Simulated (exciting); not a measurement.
Consider BAsO4, space group I-4.

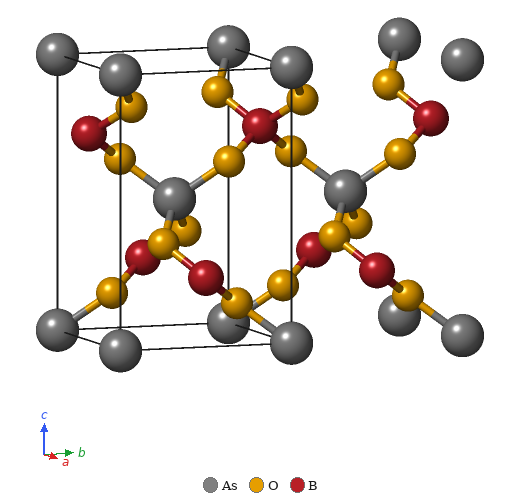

The structure (arsenic grey, oxygen orange, boron red). Bonds to atoms that aren't drawn are left out. 1×2×1 conventional cells are drawn. Some periodic images of atoms are drawn too.

```xyz
6
Lattice="-2.2290 2.2290 3.3980 2.2290 -2.2290 3.3980 2.2290 2.2290 -3.3980" Properties=species:S:1:pos:R:3 pbc="T T T"
As    0.0000    0.0000    0.0000
O     3.2989    0.7133   -0.9514
O     1.5157    1.0699    4.3494
O    -1.0699    1.5157    2.4466
O     0.7133    1.1591    0.9514
B     0.0000    2.2290    1.6990
```

Absorber: atom 2, with 1 B at 1.49 Å and 1 As at 1.66 Å (bent, 126°, site symmetry 1). Method: exciting, all-electron LAPW+lo, LDA, exchange and screened direct term (singlet BSE), 3×3×4 shifted k points, 25 conduction bands, |G+q| up to 3 bohr⁻¹, full RPA screening with nempty = 50, Lorentzian half width 0.45 eV.

The database entry behind the starting cell is an old determination (1934), so it need not match the best structure at ambient conditions.

Question: What does the O K spectrum look like, and is there a bound core exciton?

Bound core exciton? Yes on this mesh: the first bright state (over 5 % of the brightest) lies at -2.66 eV from the Kohn–Sham onset and at -2.85 eV from the lowest bare transition of its own mesh; weaker or dark states reach down to -2.74 eV. Maxima (height): -2.7 eV (1.00), 0.8 eV (0.72), 2.1 eV (0.64), 3.8 eV (0.58), 5.1 eV (0.72), 11.8 eV (0.19) and 14.4 eV (0.15).

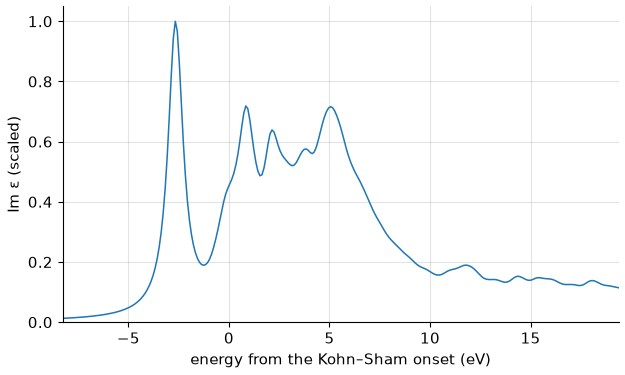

Energy from the Kohn–Sham onset, core level to the lowest empty state found on the meshes used; Im ε in relative units.

A mesh of 36 points doesn't converge binding energies, and fine structure above the first lines is partly noise of the mesh. The kernel cutoff is low for a compact core orbital, so the effect of exchange is a lower bound. The zero comes from the unshifted 4×4×4 ground-state mesh; it is exact only where the band minimum lies on that mesh. The structure is a published determination, not relaxed.

Measured cost of this study's runs, whether or not they are used above (exciting, LDA, LAPW, BAsO4, 6 atoms), all on 2 MPI ranks of Arm Neoverse V2, shared host:

| run | k-mesh | empty bands | runs | wall time |
| --- | --- | --- | --- | --- |
| SCF | 4×4×4 | – | 2 | 6.6 to 7.1 min each |
| core-level BSE | 3×3×4 | 25 | 1 | 24 min |

Each time is that of one step. Some steps read the files of earlier runs, which need not all be listed here.

[Banner, clock and machine lines of the logs are left out without a mark of their own.]

[Logs are printed without paths, hosts, clocks, repeated set-up lines and the standing remarks that a program may print on its own settings, such as how far it seeks lower states.]

[Hosts, paths, dates, database ids (printed as entryN), source tags and the programs' standing remarks are cut or masked in the printed files.]
